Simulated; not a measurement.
# Ta₂N: electron bands

Ta₂N in the trigonal space group P3̄m1; a = 3.113 Å and c = 4.870 Å. These bands were calculated with the PBE functional and spin–orbit coupling (a plane-wave cutoff of 420 eV and 12 × 12 × 8 k-points). Dots are the computed points. Zero is the Fermi level.

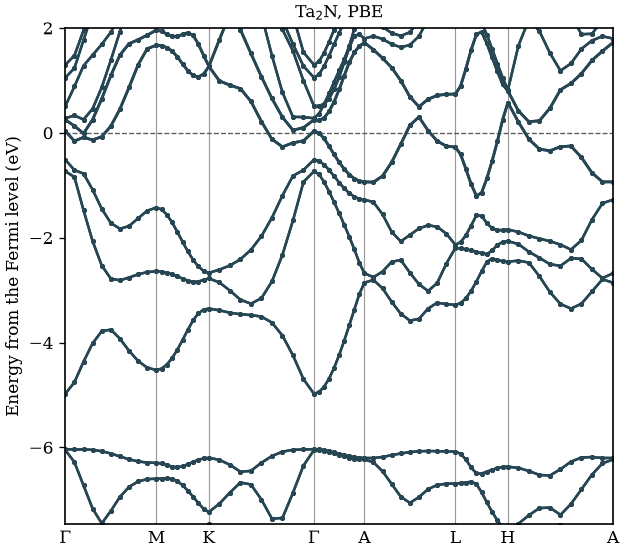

Two bands cross the Fermi level on these lines, each for both spins, so there is no gap. The lowest of them runs from −1.20 eV between L and H (about 40 % of the way from L) to 1.67 eV at M. Another, higher up, runs from −0.01 eV between Γ and M (about 20 % of the way from Γ) to 2.27 eV between K and Γ (about 20 % of the way from K). Whether Ta₂N takes this structure at room conditions isn't tested here.

Measured cost: 5.9 min on 2 threads of Arm Neoverse V2, shared host (SCF, bands and DOS, PBE, spin-orbit, Ta2N, 3 atoms, k-mesh 12×12×8, cutoff 420 eV, dense mesh 24×24×14).
